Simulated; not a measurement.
# Cost against accuracy in the optics of ZnS

Settings are changed, step by step, from a base run on ZnS. The cell comes from an older database entry, whose edges can differ from later determinations, mostly by under a per cent.

Program: an electronic-structure code. Level of theory: DFT, PBE, plane-wave PAW, default files, scalar-relativistic, independent-particle optical response without local fields. Results are calculated unless marked as measured.

The database entry behind the starting cell differs from later determinations by our own check (about 0.1 % short), so it need not match the best structure at ambient conditions.

## (1) Starting point

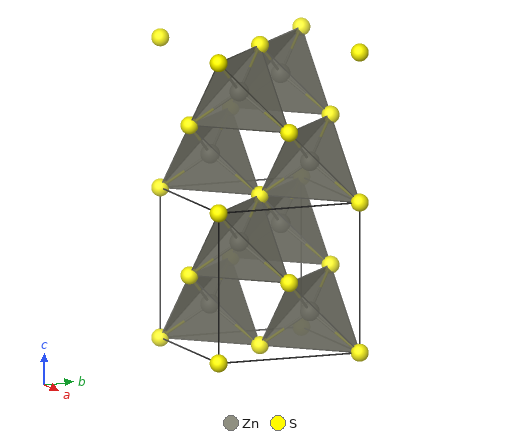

Start, viewed slightly off an axis; zinc grey, sulfur yellow. 1×1×2 cells are drawn. This picture shows the conventional cell, with its axes. Bonds to atoms that aren't drawn are left out. Some periodic images of atoms are drawn too.

As a file:

```cif
data_structure
_symmetry_space_group_name_H-M 'F-43m'
_symmetry_Int_Tables_number 216
_cell_length_a 5.4040
_cell_length_b 5.4040
_cell_length_c 5.4040
_cell_angle_alpha 90.000
_cell_angle_beta 90.000
_cell_angle_gamma 90.000
_cell_volume 157.81
loop_
_atom_site_label
_atom_site_type_symbol
_atom_site_symmetry_multiplicity
_atom_site_Wyckoff_symbol
_atom_site_fract_x
_atom_site_fract_y
_atom_site_fract_z
_atom_site_occupancy
Zn1 Zn 4 c 0.25000 0.25000 0.25000 1
S1 S 4 a 0.00000 0.00000 0.00000 1
```

## (2) Spectrum

The spectrum is a sum over vertical transitions between filled and empty bands at the fixed density, so many empty bands are needed.

File input.yaml:

```yaml
crystal:
  lattice:
    - [0.0, 2.702, 2.702]
    - [2.702, 0.0, 2.702]
    - [2.702, 2.702, 0.0]
  atoms:
    - { symbol: Zn, position: [0.75, 0.75, 0.75] }
    - { symbol: S, position: [0.0, 0.0, 0.0] }
kpoints:
  mp_grid: { grid: [7, 7, 7] }
scf:
  occupations: { method: fixed }
hamiltonian:
  xc: pbe
  pseudopotentials: { kind: paw }
output:
  optics:
    e_range: [0, 22]
    de: 0.05
    sigma: 0.2
    nscf_kmesh: { grid: [12, 12, 12] }
    bands: { spectra_wanted_up_to: 22 }
```

Launch:

```sh
$ dft run input.yaml --threads 4 --pin off --max-ram 8192MiB --backend cpu --events-out ev --progress --plain --runs-dir out
```

Numbers of over 12 decimals in the logs are rounded to 6 here.

The log of the run:

```text
[...]
Crystal: 2 atoms, lattice volume = 39.454 Å³
Basis set: ecut = 420 eV, 749 PW (Γ)
Bands: 13, of which v1, the nominal top of the filled ones, is band 9 counted from 1 (8 counted from 0)
[...]
Space group: F-43m (ITA 216), of the structure as read, at distance tolerance 3.4e-5 Å
k-points: 20 of 343 (time reversal used)
[...]
preconditioner: auto → none  [insulator: Δε(μ)=2.102 eV  Ē_g=12.200 eV  n_scr=14 (ndim 8)  ℏωp=25.1 eV  f_vac=0.026  ε∞_Penn≈5.2]
[...]
SCF 1 converged in 8 iterations: F = -4222.729307 eV  dr2 = 3.64e-12
[...]
SCF converged after 8 iterations
Free energy (F): -4222.729307 eV
[...]
Fermi energy:    5.787483 eV
[...]
(head of the table of spectra)
# eps_inf(xx yy zz) = 6.307362 6.307362 6.307362
# eps_inf_bands = all
# eps_inf_summed_bands(xx yy zz) = 6.252034 6.252034 6.252034
# eps_inf_completed(xx yy zz) = 6.307362 6.307362 6.307362
# k_sum = mesh_cells
# eps2_relative_error = 0.0004
# eps_inf_relative_error = 0.0037
# f_sum_n_eff(xx yy zz) = 9.235308 9.235308 9.235308 of n_electrons = 18.000000
# f_sum_n_eff_momentum_only(xx yy zz) = 9.886262 9.886262 9.886262
# n_bands = 33
# n_bands_set_by = photon_energy
# valid_up_to_ev = 33.928278
# evaluated_top_ev = 54.650000
# all_electron_strengths = true
# band_completion = completed
# lanczos_steps = 7
# wanted_up_to_ev = 22.000000
# change_inside_cells = 0.0001 (estimated)
```

Run time: 9 s. Hardware: 4 threads of Arm Neoverse V1, shared host; peak memory 0.57 GiB; 33 s of CPU time.

Read-outs, printed or worked out from the files:

```
electronic dielectric constant ε∞, mean over x, y and z (by symmetry where fewer were run)                                                          : 6.307
absorption onset, first axis (α over 10⁴ cm⁻¹, or the direct gap if that lies higher)                                                               : 2.128 eV
main peak of Im epsilon, first axis                                                                                                                 : 5.951 eV
centre of weight of the strongest loss peak in the window                                                                                           : 17.97 eV
photocurrent from vertical transitions in a film 500 nm thick on a perfect mirror (two passes), AM1.5G, no front reflection, all carriers collected : 11.36 mA/cm²
least direct gap on the mesh                                                                                                                        : 2.109 eV
bands summed                                                                                                                                        : 33
spectra valid up to                                                                                                                                 : 33.93 eV
program's estimate of the k-sum error in Im epsilon                                                                                                 : 0.04 %
electrons in the f-sum                                                                                                                              : 9.235
```

The Im ε, any direction has structure finer than the step of the table below, so its rows give means over 1 eV, whole bins alone (the curve runs from 0 to 22 eV). Peaks (eV: height): 6.0: 18.0, 7.5: 9.53.

Im ε, any direction against photon energy; means over each step:

```csv
photon energy (eV),"Im ε, any direction"
1,0
2,0.240
3,1.24
4,3.97
5,5.64
6,13.0
7,7.88
8,7.37
9,3.83
10,2.61
11,2.10
12,1.55
13,1.13
14,0.854
15,0.553
16,0.457
17,0.439
18,0.390
19,0.430
20,0.331
21,0.287
```

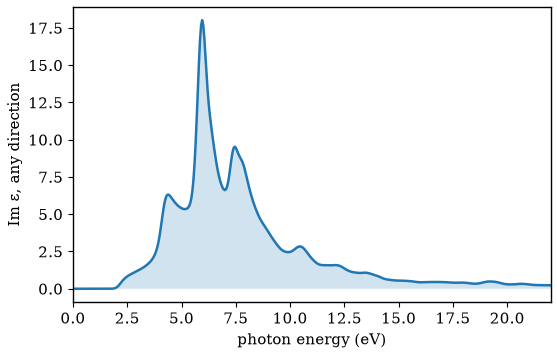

Im ε, any direction, plotted against photon energy.

## (3) Sum at the mesh points, 11×11×11

How good is the plain sum over mesh points?

Edit input.yaml of step 2 so:

```diff
@@ -20,3 +20,4 @@
     sigma: 0.2
-    nscf_kmesh: { grid: [12, 12, 12] }
+    nscf_kmesh: { grid: [11, 11, 11] }
+    kdotp_interpolation: "off"
     bands: { spectra_wanted_up_to: 22 }
```

The log of the run:

```text
[...]
Crystal: 2 atoms, lattice volume = 39.454 Å³
Basis set: ecut = 420 eV, 749 PW (Γ)
Bands: 13, of which v1, the nominal top of the filled ones, is band 9 counted from 1 (8 counted from 0)
[...]
k-points: 20 of 343 (time reversal used)
[...]
SCF 1 converged in 8 iterations: F = -4222.729307 eV  dr2 = 3.64e-12
[...]
SCF converged after 8 iterations
Free energy (F): -4222.729307 eV
[...]
Fermi energy:    5.787483 eV
[...]
(head of the table of spectra)
# eps_inf(xx yy zz) = 6.319808 6.319808 6.319808
# eps_inf_bands = all
# eps_inf_summed_bands(xx yy zz) = 6.260537 6.260537 6.260537
# eps_inf_completed(xx yy zz) = 6.319808 6.319808 6.319808
# k_sum = mesh_points (output.optics.kdotp_interpolation: off)
# eps_inf_relative_error = 0.0027
# f_sum_n_eff(xx yy zz) = 9.048795 9.048795 9.048795 of n_electrons = 18.000000
# f_sum_n_eff_momentum_only(xx yy zz) = 9.781477 9.781477 9.781477
# n_bands = 31
# n_bands_set_by = photon_energy
# valid_up_to_ev = 31.318014
# evaluated_top_ev = 48.600000
# all_electron_strengths = true
# band_completion = completed
# lanczos_steps = 8
# wanted_up_to_ev = 22.000000
```

The job ended after 4 s (4 threads; peak memory 0.35 GiB; 14 s of CPU time).

This step gave:

```
electronic dielectric constant ε∞, mean over x, y and z (by symmetry where fewer were run) : 6.320
centre of weight of the strongest loss peak in the window                                  : 17.89 eV
bands summed                                                                               : 31
spectra valid up to                                                                        : 31.32 eV
electrons in the f-sum                                                                     : 9.049
```

The sum runs over mesh points 0.18 Å⁻¹ apart with no interpolation, so peaks are partly noise of the mesh and static values carry its error.

The Im ε has structure finer than the step of the table below, so its rows give means over 1 eV, whole bins alone (the curve runs from 0 to 22 eV). Peaks (eV: height): base run 6.0: 18.0, 7.5: 9.53; sum at the mesh points, 11×11×11 4.0: 5.34, 4.7: 8.01, 6.0: 14.9, 7.5: 10.2.

The runs together. Table of Im ε by photon energy; means over each step:

```csv
photon energy (eV),base run,"sum at the mesh points, 11×11×11"
1,0,0
2,0.240,0.222
3,1.24,1.27
4,3.97,3.65
5,5.64,6.13
6,13.0,12.9
7,7.88,7.60
8,7.37,7.55
9,3.83,3.87
10,2.61,2.54
11,2.10,2.12
12,1.55,1.59
13,1.13,1.08
14,0.854,0.875
15,0.553,0.532
16,0.457,0.486
17,0.439,0.413
18,0.390,0.403
19,0.430,0.432
20,0.331,0.326
21,0.287,0.291
```

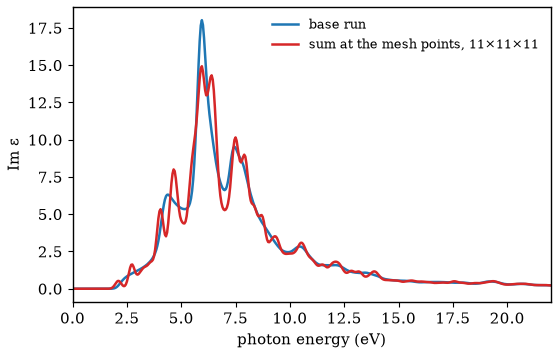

Im ε against photon energy.

ε∞ hardly moves (6.307 to 6.320), the least direct gap stays at 2.11 eV and the centre of weight of the strongest loss peak goes from 18.0 to 17.9 eV, in 45 % of the base run's time.

## (4) Norm-conserving files

Against step 2, at the same geometry, the potentials and the cutoff change.

Another family of potentials for the same physics.

This step: DFT, PBE, plane waves, norm-conserving files, scalar-relativistic, independent-particle optical response without local fields.

input.yaml, the sections that differ from step 3:

```yaml
hamiltonian:
  xc: pbe
  pseudopotentials: { kind: nc }
output:
  optics:
    e_range: [0, 22]
    de: 0.05
    sigma: 0.2
    nscf_kmesh: { grid: [12, 12, 12] }
    bands: { spectra_wanted_up_to: 22 }
# crystal, kpoints, scf: as in step 3
```

The cutoff isn't typed and follows the default for these files.

The log of the run:

```text
[...]
Crystal: 2 atoms, lattice volume = 39.454 Å³
Basis set: ecut = 1142.878222 eV, 3479 PW (Γ)
Bands: 17, of which v1, the nominal top of the filled ones, is band 13 counted from 1 (12 counted from 0)
[...]
k-points: 20 of 343 (time reversal used)
[...]
SCF 1 converged in 7 iterations: F = -5988.586949 eV  dr2 = 3.81e-9
[...]
SCF converged after 7 iterations
Free energy (F): -5988.586949 eV
[...]
Fermi energy:    7.304200 eV
[...]
(head of the table of spectra)
# eps_inf(xx yy zz) = 6.327519 6.327519 6.327519
# eps_inf_bands = all
# eps_inf_summed_bands(xx yy zz) = 6.261170 6.261170 6.261170
# eps_inf_completed(xx yy zz) = 6.327519 6.327519 6.327519
# k_sum = mesh_cells
# eps2_relative_error = 0.0005
# eps_inf_relative_error = 0.0037
# f_sum_n_eff(xx yy zz) = 9.834704 9.834704 9.834704 of n_electrons = 26.000000
# f_sum_n_eff_momentum_only(xx yy zz) = 13.868995 13.868995 13.868995
# n_bands = 37
# n_bands_set_by = photon_energy
# valid_up_to_ev = 33.943146
# evaluated_top_ev = 166.400000
# band_completion = completed
# lanczos_steps = 12
# wanted_up_to_ev = 22.000000
# change_inside_cells = 0.0001 (estimated)
```

Wall time 29 s (4 threads); peak memory 1 GiB; 1.9 min of CPU time.

Read-outs, printed or worked out from the files:

| Item | Value |
| --- | --- |
| electronic dielectric constant ε∞, mean over x, y and z (by symmetry where fewer were run) | 6.328 |
| absorption onset, first axis (α over 10⁴ cm⁻¹, or the direct gap if that lies higher) | 2.132 eV |
| main peak of Im epsilon, first axis | 5.955 eV |
| centre of weight of the strongest loss peak in the window | 17.92 eV |
| photocurrent from vertical transitions in a film 500 nm thick on a perfect mirror (two passes), AM1.5G, no front reflection, all carriers collected | 11.29 mA/cm² |
| least direct gap on the mesh | 2.113 eV |
| bands summed | 37 |
| spectra valid up to | 33.94 eV |
| program's estimate of the k-sum error in Im epsilon | 0.05 % |
| electrons in the f-sum | 9.835 |

The Im ε has structure finer than the step of the table below, so its rows give means over 1 eV, whole bins alone (the curve runs from 0 to 22 eV). Peaks (eV: height): base run 6.0: 18.0, 7.5: 9.53; norm-conserving files 6.0: 18.0, 7.5: 9.55.

The runs together. The Im ε by photon energy; means over each step:

```csv
photon energy (eV),base run,norm-conserving files
1,0,0
2,0.240,0.236
3,1.24,1.23
4,3.97,3.94
5,5.64,5.63
6,13.0,12.9
7,7.88,7.88
8,7.37,7.44
9,3.83,3.87
10,2.61,2.63
11,2.10,2.12
12,1.55,1.57
13,1.13,1.15
14,0.854,0.870
15,0.553,0.566
16,0.457,0.469
17,0.439,0.455
18,0.390,0.403
19,0.430,0.441
20,0.331,0.344
21,0.287,0.299
```

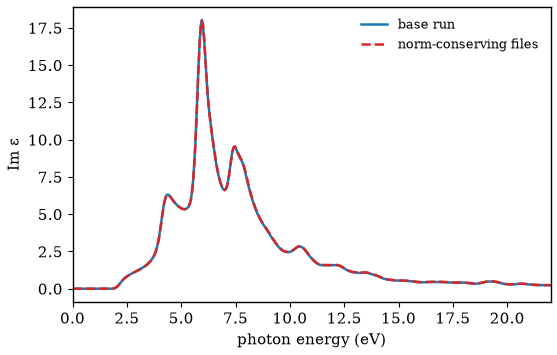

Im ε, plotted against photon energy.

ε∞ goes from 6.31 to 6.33, the least direct gap stays at 2.11 eV, the onset stays at 2.13 eV and the main peak stays at 5.95 eV, at 3.2 times the base run's time.

## (5) The ladder

Times are for 4 threads of Arm Neoverse V1, shared host. The series side by side:

```csv
no.,run,"electronic dielectric constant ε∞, mean over x, y and z (by symmetry where fewer were run)",centre of weight of the strongest loss peak in the window (eV),least direct gap on the mesh (eV),time,memory (GiB)
1,spectrum,6.307,17.97,2.109,9 s,0.57
2,"sum at the mesh points, 11×11×11 (k not converged)",6.320,17.89,2.109,4 s,0.35
3,norm-conserving files,6.328,17.92,2.113,29 s,1.0
```

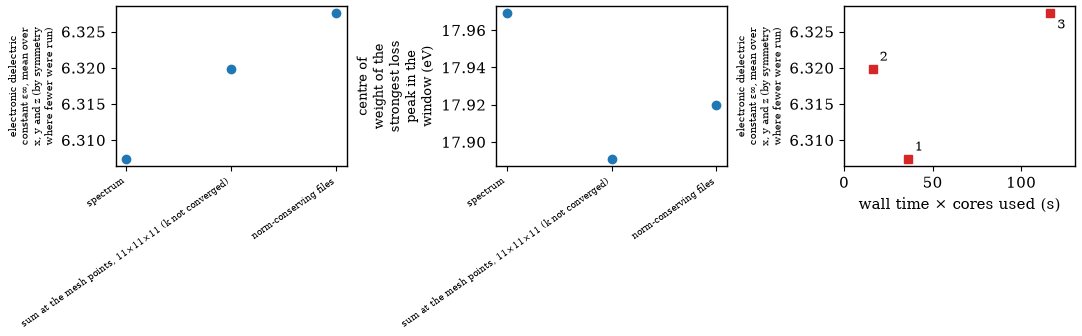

The series as plots; the last panel sets the first result against cost, with the runs numbered as in the table.

## (6) What came out

```
electronic dielectric constant ε∞, mean over x, y and z (by symmetry where fewer were run) (independent particles)                                  : 6.31
absorption onset, first axis (α over 10⁴ cm⁻¹, or the direct gap if that lies higher)                                                               : 2.13 eV
main peak of Im epsilon, first axis                                                                                                                 : 5.95 eV
centre of weight of the strongest loss peak in the window, first axis                                                                               : 18.0 eV
photocurrent from vertical transitions in a film 500 nm thick on a perfect mirror (two passes), AM1.5G, no front reflection, all carriers collected : 11.4 mA/cm²
```

**Reading.** ε∞ changes by under 1 % in “norm-conserving files” and “sum at the mesh points, 11×11×11”. Absorption passes 10⁴ cm⁻¹ from the direct gap on, 2.11 eV, inside the visible range. Excitons and phonon-assisted transitions are missing, and so are local fields; PBE gaps are as a rule too small, which pulls the onset down and ε∞ up. In the base run ε includes the program's bounded estimate of what the bands above those summed add.

[Logs are printed without paths, hosts, clocks, repeated set-up lines and the standing remarks that a program may print on its own settings, such as how far it seeks lower states.]

[Hosts, paths, dates, database ids (printed as entryN), source tags and the programs' standing remarks are cut or masked in the printed files.]
